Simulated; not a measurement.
# Native defects of MgH₂ and their charge

Native defects in MgH₂ (Pbcn): a Mg interstitial (Mg_i), placed in a void with 6 neighbours; an H vacancy (V_H); an H interstitial (H_i), placed in a void with 6 neighbours. All were run with PBEsol. Each line is the lowest formation energy of one defect, its slope the charge, its dots the transition levels.

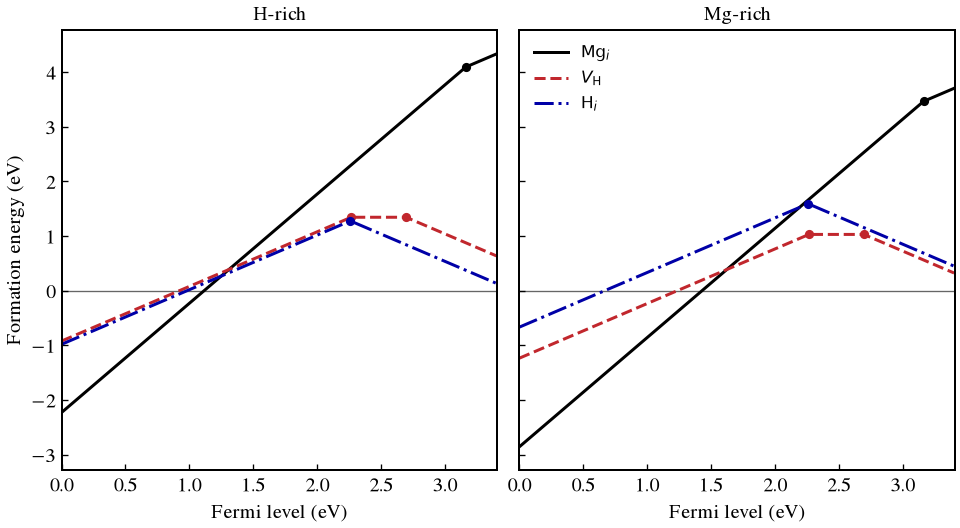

Under H-rich conditions the cheapest of these three at the valence edge is Mg_i (+2, −2.23 eV) and at the conduction edge H_i (−1, 0.13 eV). Under Mg-rich conditions the cheapest of these three at the valence edge is Mg_i (+2, −2.86 eV) and at the conduction edge V_H (−1, 0.31 eV). Antisites weren't run.

| defect | charge states | transition levels above the valence edge (eV) |
| --- | --- | --- |
| Mg_i | +2 to 0 | +2/+1 at 3.16 |
| V_H | +1 to −1 | +1/0 at 2.27 and 0/−1 at 2.69 |
| H_i | +1 to −1 | +1/−1 at 2.26 |

Charged states carry finite-size corrections of up to 1.06 eV. Where a line runs below zero the crystal would take up the defect until the Fermi level has moved. The gap of 3.41 eV is that of PBEsol, which is as a rule too small; with a hybrid functional levels can move by an eV or more too. Whether MgH₂ takes this structure at room conditions isn't tested here. Each limit is set by that element alone; where another compound of these elements is stable, the true range is narrower.

Values given without a source come from calculations.

Wall times in the study that this comes from, which may hold more runs than are used here, all on 4 threads of Arm Neoverse V1, shared host:

| run | level | formula | atoms | charge | k-mesh | cutoff | runs | wall time |
| --- | --- | --- | --- | --- | --- | --- | --- | --- |
| cell relaxation | PBEsol | MgH2 | 12 | 0 | 6×5×6 | 420 eV | 1 | 7.1 s |
| DFPT phonons | PBEsol | MgH2 | 12 | 0 | 6×5×5 | 420 eV | 1 | 86 s |
| relaxation of atoms | PBEsol, spin-polarised | Mg33H64; Mg32H63; Mg32H65 | 95 to 97 | -1 to +1 | 1×1×1 | 420 eV | 4 | 62 s to 2.1 min each |
| relaxation of atoms | PBEsol | various | 24 to 97 | -1 to +2 | 1×1×1 to 2×1×2 | 420 eV | 10 | 2 s to 2.7 min each |
| relaxation of atoms and bands | PBEsol | MgH2 | 24 | 0 | 2×1×2 | 420 eV | 1 | 51 s |
| SCF and fields at the nuclei, from a saved state | PBEsol, spin-polarised | Mg33H64; Mg32H63; Mg32H65 | 95 to 97 | -1 to +1 | 2×2×2 | 420 eV | 4 | 2.7 to 3.4 min each |
| SCF, from a saved state | PBEsol | Mg33H64; Mg32H63; Mg32H65 | 95 to 97 | -1 to +2 | 2×2×2 | 420 eV | 6 | 72 to 91 s each |
| SCF and bands | PBEsol | MgH2 | 12 to 24 | 0 | 4×2×4 to 6×5×6 | 420 eV | 5 | 11 to 50 s each |
| place-levels (post-processing) | PBEsol | Mg33H64; Mg32H63; Mg32H65 | 95 to 97 | 0 | – | – | 3 | 0.36 to 0.54 s each |
| SCF, from a saved state | PBEsol, spin-polarised | Mg32H63; Mg32H65 | 95 to 97 | 0 | 2×2×2 | 420 eV | 4 | 2.4 to 2.7 min each |
| SCF | PBEsol | MgH2 | 12 to 96 | 0 | 1×1×1 to 6×5×6 | 420 eV | 4 | 1.5 to 6.5 s each |

Each time is that of one step. Some steps read the files of earlier runs, which need not all be listed here.
